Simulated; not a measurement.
**Single-point calculation, with input and output: CH4BMgN**

System: CH4BMgN.
Method: RKS wB97M-V/def2-TZVPP.

The geometry comes from this level: PBE0-D4/def2-TZVP.

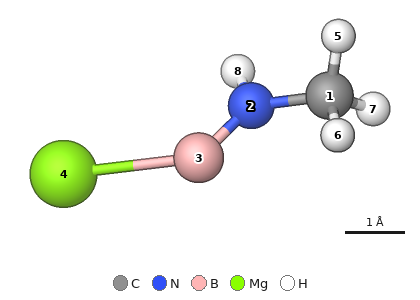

Figure 1. The input geometry (ball-and-stick view, seen at a tilt; atoms are numbered from 1 in the order of the input). Sticks mark near contacts.

### Input file
```yaml
crystal:
  periodic: [false, false, false]
  atoms:
    - {symbol: C, position_ang: [0.545857, 1.100315, -1.465670]}
    - {symbol: N, position_ang: [0.416714, 0.034857, -0.483838]}
    - {symbol: B, position_ang: [-0.480216, 0.071436, 0.556875]}
    - {symbol: Mg, position_ang: [-0.682187, -1.787844, 2.242359]}
    - {symbol: H, position_ang: [0.331274, 0.733064, -2.471864]}
    - {symbol: H, position_ang: [-0.169366, 1.887658, -1.224907]}
    - {symbol: H, position_ang: [1.550881, 1.528083, -1.448711]}
    - {symbol: H, position_ang: [1.040441, -0.747991, -0.619019]}
basis:
  gaussian: {orbitals: def2-TZVPP}
hamiltonian: {xc: {name: wB97M-V}}
```

Hardware: 2 threads of Intel Xeon @ 2.90GHz, 15 GiB of memory available, shared host.

Launch command:
```bash
dft run in.yaml --threads 2 --pin off --events-out ev --progress --plain --max-ram 4352MiB
```

### Output
```
Functional definition: wB97M-V
  name "wB97M-V"
  cite "Mardirossian & Head-Gordon, J. Chem. Phys. 144, 214110 (2016) doi:10.1063/1.4952647"
  cite "Becke, J. Chem. Phys. 107, 8554 (1997) doi:10.1063/1.475007"
  cite "Vydrov & Van Voorhis, J. Chem. Phys. 133, 244103 (2010) doi:10.1063/1.3521275"
  # Of w^i u^j: cxij and so on, Table III.
  parameter omega = 0.3/bohr
  parameter cx = 0.15
  parameter cx01 = 1.007
  parameter cx10 = 0.259
  parameter css00 = 0.443
  parameter css04 = -1.437
  parameter css10 = -4.535
  parameter css20 = -3.390
  parameter css43 = 4.278
  parameter cos00 = 1.000
  parameter cos10 = 1.358
  parameter cos20 = 2.924
  parameter cos21 = -8.812
  parameter cos60 = -1.390
  parameter cos61 = 9.142
  parameter b = 6.0
  parameter c = 0.01
  gx(w, u) = 1 - cx + cx01*u + cx10*w
  gss(w, u) = css00 + css04*u^4 + css10*w + css20*w^2 + css43*w^4*u^3
  gos(w, u) = cos00 + cos10*w + (cos20 + cos21*u)*w^2 + (cos60 + cos61*u)*w^6
  exchange = spin_sum(e_x_unif_sr(omega)*gx(b97_w, b97_u_x)) + cx*exact_x_sr(omega) + exact_x_lr(omega)
  correlation = spin_sum(e_c_pw_mod_same_spin*gss(b97_w, b97_u_same))
      + integral(e_c_pw_mod_opposite_spin*gos(b97_w_opposite, b97_u_opposite)) + vv10(b, c)
1028 factors; their error is unknown
274 factors; integrals over basis functions are off by at most 3.6e-5 eV
mean field evaluation 1: about -8705.1722 eV, gradient 4.8e1 eV
mean field evaluation 2: about -8705.3436 eV, gradient 4.9e1 eV
mean field evaluation 4: about -8710.2683 eV, gradient 1.8e0 eV
mean field evaluation 8: about -8710.2848 eV, gradient 1.2e-1 eV
mean field evaluation 16: about -8710.2904 eV, gradient 2.3e-4 eV
mean field -8710.29040149 eV, -320.0972682077 hartree, gradient 7.4e-5 eV, S^2 0.000000; 0 other end points of the search recorded, 0 dependent functions left out
reference -8710.29045398 eV, -320.0972701368 hartree; 17, 17 occupied and 164, 164 virtual orbitals, 1028 factors
Total energy: -8710.29045398 eV, -320.0972701368 hartree
```

### Key numbers

| quantity | value |
| --- | --- |
| outcome | converged |
| total energy | −8710.2905 eV |
| SCF solution under orbital rotations | stable |
| wall time | 6.5 s (CPU time 12 s) |
| peak memory | 0.5 GiB |
